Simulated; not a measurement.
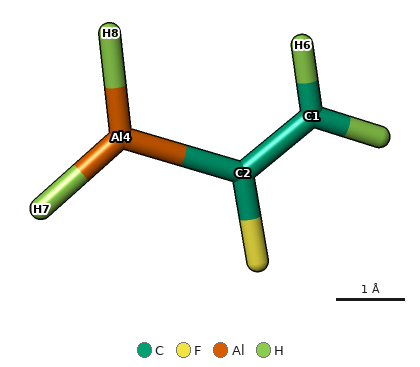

Fig. 1: The structure as given in the input (stick view, seen at a tilt; atoms are numbered from 1 in the order of the input). Sticks mark near contacts. Bond lengths as drawn: Al–C 1.96 Å, Al–H 1.58 Å, C–C 1.33 Å, C–F 1.36 Å and C–H 1.08 to 1.09 Å.

**C2H4AlF: single-point calculation**

System: C2H4AlF, SMILES C=[C](F)[AlH2].
Method: RKS PBE-D4/def2-TZVPP.

The geometry is a minimum found at another level. The geometry comes from this level: PBE0-D4/def2-TZVP.

### Log
```
Functional definition: PBE
  name "PBE"
  cite "Perdew, Burke & Ernzerhof, Phys. Rev. Lett. 77, 3865 (1996) doi:10.1103/PhysRevLett.77.3865"
  parent pbe
  parameter kappa = 0.804
  parameter beta = 0.06672455060314922
  exchange = pbe_x(kappa = kappa, mu = beta*pi^2/3)
  correlation = pbe_c(beta = beta)
1021 factors; their error is unknown
mean field evaluation 1: about -11435.8249 eV, gradient 6.0e1 eV
mean field evaluation 2: about -11405.2909 eV, gradient 1.0e2 eV
mean field evaluation 4: about -11444.3837 eV, gradient 1.1e1 eV
mean field evaluation 8: about -11444.6233 eV, gradient 8.5e-2 eV
mean field evaluation 16: about -11444.6035 eV, gradient 4.8e-5 eV
mean field -11444.60354250 eV, -420.5814227561 hartree, gradient 4.8e-5 eV, S^2 0.000000; 0 other end points of the search recorded, 0 dependent functions left out
reference -11444.60358586 eV, -420.5814243495 hartree; 19, 19 occupied and 172, 172 virtual orbitals, 1021 factors
Total energy: -11444.73269959 eV, -420.5861691917 hartree
```

This output came from the following input.

### Input file
```yaml
crystal:
  periodic: [false, false, false]
  atoms:
    - {symbol: C, position_ang: [0.577731, 1.001905, 0.819698]}
    - {symbol: C, position_ang: [-0.053583, 0.568225, -0.267546]}
    - {symbol: F, position_ang: [-0.401744, 1.489099, -1.204009]}
    - {symbol: Al, position_ang: [-0.499121, -1.313748, -0.577845]}
    - {symbol: H, position_ang: [0.817104, 2.049819, 0.974944]}
    - {symbol: H, position_ang: [0.867147, 0.290061, 1.583031]}
    - {symbol: H, position_ang: [-1.251787, -1.767821, -1.892270]}
    - {symbol: H, position_ang: [-0.055755, -2.317531, 0.563998]}
basis:
  gaussian: {orbitals: def2-TZVPP}
hamiltonian: {xc: pbe, dispersion: d4}
```

Run as:
```bash
dft run in.yaml --threads 2 --pin off --events-out ev --progress --plain --max-ram 4352MiB
```

### Results in brief

```tsv
quantity	value
outcome	converged
total energy	−11444.7327 eV
mean-field energy	−11444.6036 eV
dispersion energy	−0.1291 eV
SCF solution under orbital rotations	stable
hardware	2 threads of Arm Neoverse V1, 23 GiB of memory available, shared host
wall time	1.8 s (CPU time 3.4 s)
peak memory	0.19 GiB
```
